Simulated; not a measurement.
# Single-point calculation of GaN (part 1 of 2)

- system: GaN (P6₃mc, 48 atoms in the cell)
- method: DFT PBE, scalar-relativistic, plane waves, PAW, no spin polarisation

The structure derives from an entry of the Crystallography Open Database.

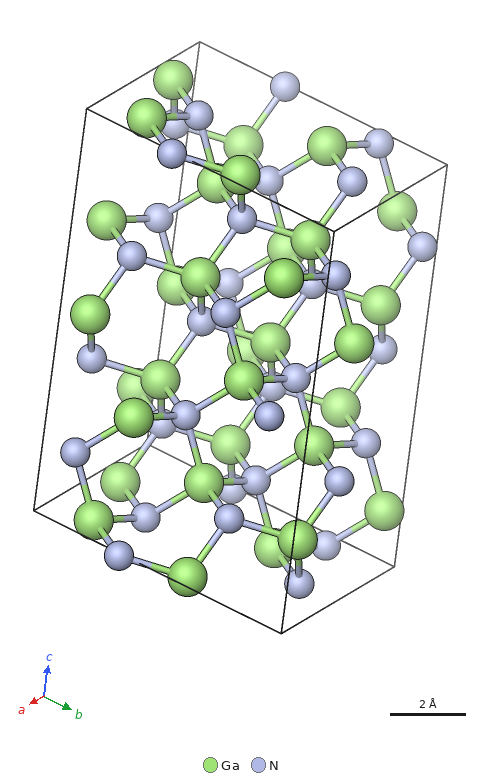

**Figure 1.** The input geometry (ball-and-stick view of the cell of the calculation, seen slightly off an axis). Near neighbours in the crystal (not all of them lie inside the picture): Ga has 4 N at 1.94 to 1.95 Å; N has 4 Ga at 1.94 to 1.95 Å.

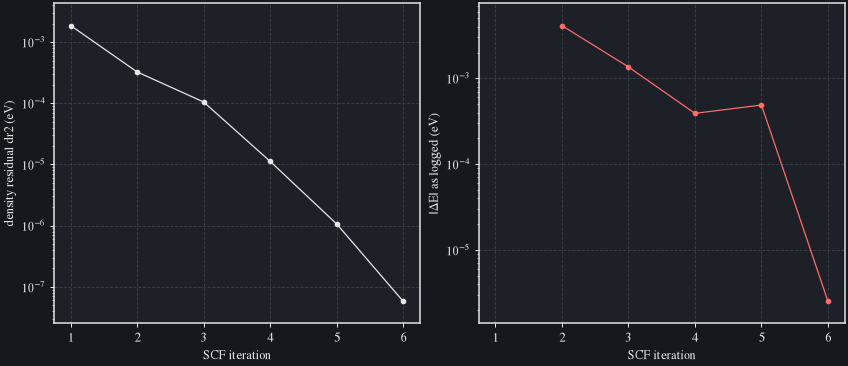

**Figure 2.** Convergence of the self-consistent field: density residual dr2 and size of the energy change against the SCF iteration. The residual falls at every step.

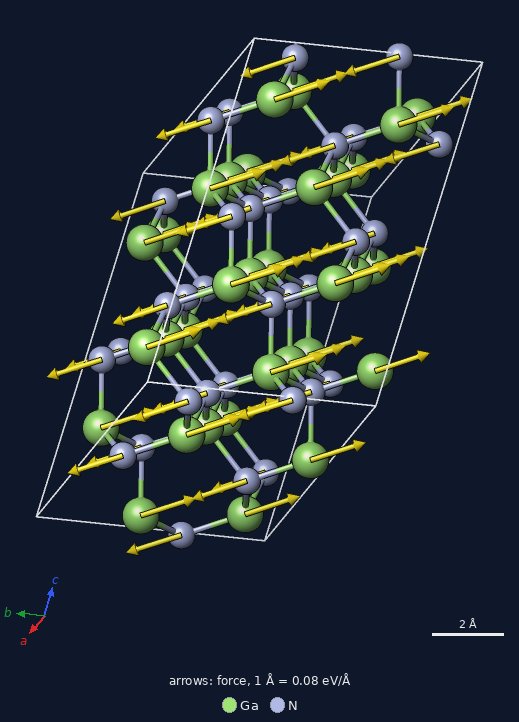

**Figure 3.** Forces on the atoms as yellow arrows (ball-and-stick view of the cell of the calculation, seen at an oblique angle). The largest act on all 24 Ga atoms (0.14 eV/Å); all 24 N atoms (0.14 eV/Å). Atoms are counted from 1 in the order of the input and aren't labelled in the picture. The geometry is not a stationary point of this energy.

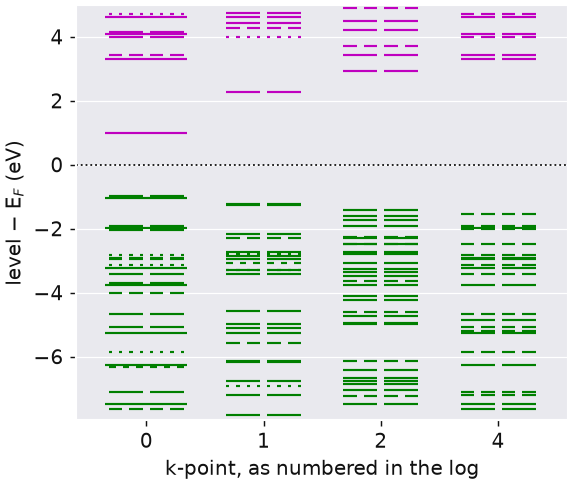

**Figure 4.** Kohn–Sham levels near the Fermi level (dotted) at the few k-points that the log prints; levels within 0.02 eV of each other stand side by side. Among these points the highest filled and lowest empty levels are 1.96 eV apart, which is the gap on the mesh.

The input that produced these results follows, with the program's output.

Input file
```yaml
crystal:
  lattice:
    - [-4.77, 2.753961, 5.166]
    - [4.77, -2.753961, 5.166]
    - [4.77, 8.261882, -5.166]
  atoms:
    - { symbol: Ga, position: [0.833333, 0.166667, 0.0] }
    - { symbol: Ga, position: [0.333333, 0.666667, 0.0] }
    - { symbol: Ga, position: [0.166666, 0.0, 0.166667] }
    - { symbol: Ga, position: [0.666666, 0.5, 0.166667] }
    - { symbol: Ga, position: [0.5, 0.833334, 0.333333] }
    - { symbol: Ga, position: [0.0, 0.333334, 0.333333] }
    - { symbol: Ga, position: [0.833333, 0.666667, 0.5] }
    - { symbol: Ga, position: [0.333333, 0.166667, 0.5] }
    - { symbol: Ga, position: [0.166666, 0.5, 0.666667] }
    - { symbol: Ga, position: [0.666666, 0.0, 0.666667] }
    - { symbol: Ga, position: [0.5, 0.333334, 0.833333] }
    - { symbol: Ga, position: [0.0, 0.833334, 0.833333] }
    - { symbol: Ga, position: [0.416667, 0.083333, 0.0] }
    - { symbol: Ga, position: [0.916667, 0.583333, 0.0] }
    - { symbol: Ga, position: [0.75, 0.916666, 0.166667] }
    - { symbol: Ga, position: [0.25, 0.416666, 0.166667] }
    - { symbol: Ga, position: [0.083334, 0.75, 0.333333] }
    - { symbol: Ga, position: [0.583334, 0.25, 0.333333] }
    - { symbol: Ga, position: [0.416667, 0.583333, 0.5] }
    - { symbol: Ga, position: [0.916667, 0.083333, 0.5] }
    - { symbol: Ga, position: [0.75, 0.416666, 0.666667] }
    - { symbol: Ga, position: [0.25, 0.916666, 0.666667] }
    - { symbol: Ga, position: [0.083334, 0.25, 0.833333] }
    - { symbol: Ga, position: [0.583334, 0.75, 0.833333] }
    - { symbol: "N", position: [0.020833, 0.354167, 0.0] }
    - { symbol: "N", position: [0.520833, 0.854167, 0.0] }
    - { symbol: "N", position: [0.354166, 0.1875, 0.166667] }
    - { symbol: "N", position: [0.854166, 0.6875, 0.166667] }
    - { symbol: "N", position: [0.6875, 0.020834, 0.333333] }
    - { symbol: "N", position: [0.1875, 0.520834, 0.333333] }
    - { symbol: "N", position: [0.020833, 0.854167, 0.5] }
    - { symbol: "N", position: [0.520833, 0.354167, 0.5] }
    - { symbol: "N", position: [0.354166, 0.6875, 0.666667] }
    - { symbol: "N", position: [0.854166, 0.1875, 0.666667] }
    - { symbol: "N", position: [0.6875, 0.520834, 0.833333] }
    - { symbol: "N", position: [0.1875, 0.020834, 0.833333] }
    - { symbol: "N", position: [0.604167, 0.270833, 0.0] }
    - { symbol: "N", position: [0.104167, 0.770833, 0.0] }
    - { symbol: "N", position: [0.9375, 0.104166, 0.166667] }
    - { symbol: "N", position: [0.4375, 0.604166, 0.166667] }
    - { symbol: "N", position: [0.270834, 0.9375, 0.333333] }
    - { symbol: "N", position: [0.770834, 0.4375, 0.333333] }
    - { symbol: "N", position: [0.604167, 0.770833, 0.5] }
    - { symbol: "N", position: [0.104167, 0.270833, 0.5] }
    - { symbol: "N", position: [0.9375, 0.604166, 0.666667] }
    - { symbol: "N", position: [0.4375, 0.104166, 0.666667] }
    - { symbol: "N", position: [0.270834, 0.4375, 0.833333] }
    - { symbol: "N", position: [0.770834, 0.9375, 0.833333] }
basis:
  ecutwfc: 420
  fft_grid_basis: typed
kpoints:
  mp_grid: { grid: [2, 2, 2] }
hamiltonian:
  xc: pbe
  pseudopotentials: { kind: paw }
scf:
  occupations: { method: gaussian, width: 0.05 }
output:
  forces: true
  stress: false
  eigenvalues: true
  bader: false
  write_density: true
  volumetric_format: npy
```

Launched with:
```bash
dft run input.yaml --threads 8 --pin off --max-ram 16384MiB --backend cpu --events-out ev --progress --plain --runs-dir out
```

What the program printed
```
Warning: the atoms were moved onto the symmetric positions of the space group found under crystal.symmetry.tolerance 1.0e-5 (fractional; no operation is sought that the atoms, as they stand in a round, miss by more than twice it, and no atom is moved by as much as it), and the run uses the moved positions. Before a round's move an operation carried an atom to 1.21e-5 Å from where it should land, the largest such distance. Atom 2 (counting from 0) moved farthest, by 6.07e-6 Å; the longest move in fractions of the cell, of whichever atom, is 0.05 of the tolerance, in 1 round. To run the atoms as typed, lower crystal.symmetry.tolerance until the operations that they miss are no longer found, or set crystal.symmetry.detect: false (a key that needs symmetry detection or time reversal refuses this as the deck is read). The positions used, in the order of the run's atom list: position: [0.833333, 0.166667, 0.0]; position: [0.333333, 0.666667, 0.0]; position: [0.1666663333333333, 3.3333333334994176e-7, 0.16666666666666666]; position: [0.6666663333333334, 0.5000003333333334, 0.16666666666666666]; position: [0.4999996666666667, 0.8333336666666666, 0.33333333333333337]; position: [-3.333333333504628e-7, 0.3333336666666667, 0.33333333333333337]; position: [0.833333, 0.666667, 0.5]; position: [0.333333, 0.166667, 0.5]; position: [0.1666663333333333, 0.5000003333333334, 0.6666666666666666]; position: [0.6666663333333334, 3.3333333334994176e-7, 0.6666666666666666]; position: [0.4999996666666667, 0.3333336666666667, 0.8333333333333334]; position: [-3.333333333504628e-7, 0.8333336666666666, 0.8333333333333334]; position: [0.416667, 0.083333, 0.0]; position: [0.916667, 0.583333, 0.0]; position: [0.7500003333333334, 0.9166663333333334, 0.16666666666666666]; position: [0.2500003333333334, 0.4166663333333333, 0.16666666666666666]; position: [0.08333366666666668, 0.7499996666666666, 0.33333333333333337]; position: [0.5833336666666666, 0.24999966666666662, 0.33333333333333337]; position: [0.416667, 0.583333, 0.5]; position: [0.916667, 0.083333, 0.5]; position: [0.7500003333333334, 0.4166663333333333, 0.6666666666666666]; position: [0.2500003333333334, 0.9166663333333334, 0.6666666666666666]; position: [0.08333366666666668, 0.24999966666666662, 0.8333333333333334]; position: [0.5833336666666666, 0.7499996666666666, 0.8333333333333334]; position: [0.020833, 0.354167, 0.0]; position: [0.520833, 0.854167, 0.0]; position: [0.3541663333333333, 0.18750033333333335, 0.16666666666666666]; position: [0.8541663333333334, 0.6875003333333334, 0.16666666666666666]; position: [0.6874996666666666, 0.02083366666666669, 0.33333333333333337]; position: [0.18749966666666665, 0.5208336666666666, 0.33333333333333337]; position: [0.020833, 0.854167, 0.5]; position: [0.520833, 0.354167, 0.5]; position: [0.3541663333333333, 0.6875003333333334, 0.6666666666666666]; position: [0.8541663333333334, 0.18750033333333335, 0.6666666666666666]; position: [0.6874996666666666, 0.5208336666666666, 0.8333333333333334]; position: [0.18749966666666665, 0.02083366666666669, 0.8333333333333334]; position: [0.604167, 0.270833, 0.0]; position: [0.104167, 0.770833, 0.0]; position: [0.9375003333333334, 0.10416633333333332, 0.16666666666666666]; position: [0.4375003333333333, 0.6041663333333334, 0.16666666666666666]; position: [0.2708336666666667, 0.9374996666666666, 0.33333333333333337]; position: [0.7708336666666666, 0.4374996666666666, 0.33333333333333337]; position: [0.604167, 0.770833, 0.5]; position: [0.104167, 0.270833, 0.5]; position: [0.9375003333333334, 0.6041663333333334, 0.6666666666666666]; position: [0.4375003333333333, 0.10416633333333332, 0.6666666666666666]; position: [0.2708336666666667, 0.4374996666666666, 0.8333333333333334]; position: [0.7708336666666666, 0.9374996666666666, 0.8333333333333334]; The lattice was moved too: crystal.lattice keeps the space group found at crystal.symmetry.tolerance 1.0e-5 only nearly: the operation that it misses by the most changes a squared length by the fraction 3.10e-8. The run uses the lattice that is a stretch of the typed one, with no rotation, onto the one that keeps every operation to a double's rounding (on a very oblique basis the stretch itself rounds by more); the deck's lattice vector that moved farthest moved by 7.39e-8 Å. To run the lattice as typed, set crystal.symmetry.tolerance under 3.10e-8, the least fraction by which an operation that the lattice misses changes a squared length (the same key also sets how far an atom may lie from its image, so lowering it can lose operations that the atoms keep only within it), or set crystal.symmetry.detect: false, as for the atoms. crystal.lattice made exact, in Å and degrees: [[-4.7700000213470135, 2.753960963025889, 5.166], [4.770000021347014, -2.7539609630258886, 5.166], [4.770000064041035, 8.261881963025889, -5.166]]. Pasted over the deck's crystal.lattice, beside positions in fractional coordinates, it runs the same cell (given as lengths and angles, that cell in the form's own orientation, a rigid turn of the misfit's size from the one run here, for which a checkpoint.post_process_only pass over this run's state can be refused: where this run relaxes nothing, give such a pass this deck's own crystal.lattice, as typed; behind a relaxation, as crystal.lattice, the state's own cell, identity.cell in its checkpoint.json), and a matrix so pasted ends this notice, except on a very skew basis of the lattice, where the rounding of the pasted numbers themselves can read as a misfit: the cell is then moved again, and that move is told again. The lattice as run is in this notice's lattice.as_run_ang field (Run.prep()["deck_notices"] in Python, the deck_notice line of an events file, deck_notices of dft run --dry-run=json, or deck_notices in record.json in the deck's checkpoint.write directory).
Engine: dft, x86_64-unknown-linux-gnu
Pseudopotentials: kind: paw
Pseudopotential: Ga, paw, valence charge 13, recommended cutoff 420 eV (normal), Ga.paw
Pseudopotential: N, paw, valence charge 5, recommended cutoff 420 eV (normal), N.paw
Functional definition: PBE
  parameter kappa = 0.804
  parameter beta = 0.06672455060314922
  exchange = pbe_x(kappa = kappa, mu = beta*pi^2/3)
  correlation = pbe_c(beta = beta)
Crystal: 48 atoms, lattice volume = 542.901 Å³
Basis set: ecut = 420 eV, 10589 PW (Γ), exchange–correlation on 108×108×150 points (8 copies of the dense FFT grid, shifted against one another)
Bands: 264, of which v1, the nominal top of the filled ones, is band 216 counted from 1 (215 counted from 0)
Symmetry: 48 space group operations
Space group: P63mc (ITA 186), of the structure as read, at distance tolerance 8.2e-5 Å
k-points: 5 of 8
Non-local potential: Ga, projectors of the file, l = 0: 2, l = 1: 2, l = 2: 3, l = 3: 1
Non-local potential: N, projectors of the file, l = 0: 2, l = 1: 2, l = 2: 1
PAW form: soft (Blöchl's): semilocal exchange-correlation on the pseudo side does not see the compensation charge
PAW one-centre angular grid: Ga, 590 points (default); XC on 64 Gauss nodes
PAW one-centre angular grid: N, 110 points (default); XC on 64 Gauss nodes
Initial density: superposition of atomic densities (neutral atoms: chi_scale 0, normalization atom), corrected by the library's trained network
Initial wavefunctions: pseudopotential atomic-orbital guess
Functional: x = pbe(κ = 0.804, μ = 0.2195149727645171), c = pbe(β = 0.06672455060314922)
SCF iter   1: F=—  HF=-100029.517958 eV  |F-HF|=—  |Δ(HF+E_count)|=         —  Δρ=8.18e-4  dr2=1.87e-3  ethr=1.77e-3  ⟨swp⟩=5.8  Hψ=4628  notcnv=0  defer=34
preconditioner: auto → Resta (q_TF=auto, 2.626 Å⁻¹)  ε∞=5.0  [insulator: Δε(μ)=1.958 eV  Ē_g=16.644 eV  σ=0.050 eV  W_gap=1.00  n_scr=166 (ndim 8)  ℏωp=33.1 eV  f_vac=0.008  D(μ)=0.00/eV (n_scr^D=0)  ε∞_Penn≈5.0]
SCF iter   2: F=—  HF=-100029.522080 eV  |F-HF|=—  |Δ(HF+E_count)|=   4.12e-3  Δρ=4.12e-4  dr2=3.26e-4  ethr=4.32e-7  ⟨swp⟩=2.4  Hψ=2618  notcnv=0  defer=88
SCF iter   3: F=—  HF=-100029.523436 eV  |F-HF|=—  |Δ(HF+E_count)|=   1.36e-3  Δρ=2.17e-4  dr2=1.05e-4  ethr=7.54e-8  ⟨swp⟩=2.0  Hψ=2136  notcnv=0  defer=46
automatic band count: iteration 3 solves 250 bands in place of 264: the levels show a gap, and the empty bands left out lie too high to hold charge; the band table lists the bands solved (type scf.n_extra_bands for more)
SCF iter   4: F=—  HF=-100029.523827 eV  |F-HF|=—  |Δ(HF+E_count)|=   3.91e-4  Δρ=5.35e-5  dr2=1.12e-5  ethr=2.43e-8  ⟨swp⟩=2.0  Hψ=2177  notcnv=0  defer=46
SCF iter   5: F=—  HF=-100029.524316 eV  |F-HF|=—  |Δ(HF+E_count)|=   4.89e-4  Δρ=1.67e-5  dr2=1.06e-6  ethr=2.59e-9  ⟨swp⟩=2.0  Hψ=2186  notcnv=0  defer=46
SCF iter   6: F=-100029.524318 eV  HF=-100029.524318 eV  |F-HF|=4.66e-8  |Δ(HF+E_count)|=   2.52e-6  Δρ=3.87e-6  dr2=5.75e-8  ethr=2.31e-11  ⟨swp⟩=7.4  Hψ=5618  notcnv=0
SCF 1 converged in 6 iterations: F = -100029.524318 eV  dr2 = 5.75e-8
  greatest PAW one-centre occupation: 0.995 electrons in one spin orbital (limit 2), on the Ga atom at site 23 (counted from 0), in its partial waves of l = 2
SCF converged after 6 iterations
Free energy (F): -100029.524318 eV
Harris-Foulkes:  -100029.524318 eV  (|F-HF|=4.66e-8)
Internal energy: -100029.524318 eV  (E = F + TS)
E sigma→0 (E₀):  -100029.524318 eV
Fermi energy:    10.835394 eV
--- Per-component energies (eV) ---
  E_band       = -63.703598
  E_kinetic    = 5944.966461
  E_local      = -46667.973875  (includes V_loc(G=0)·N_el)
  E_nonlocal   = 11386.763744
  E_hartree    = 21497.615538
  E_xc         = -3095.668483
  E_vxc        = -3225.418763  (∫ρ·V_xc dr)
  E_paw        = -50889.307459  (= ΣΔE_a)
  E_vpaw       = -10497.290210  (= ΣTr[D̂ρ^β])
  E_aug_tail   = 0.000651  (compensation charges beyond the density's cutoff)
  E_ewald      = -38205.920897
  E_smearing   = -0.000000  (= −TS)
  E_closure    = 0.000000  (closes the sum)
  Σ components = -100029.524318   (vs F -100029.524318, Δ=0.00e0)
```

Run time: the run behind this (48 atoms in its input) took 5.8 s of wall time on 8 threads of Intel Xeon Platinum 8488C (Sapphire Rapids), with a peak memory of 3.4 GiB. The host was shared, and the program was a development build.
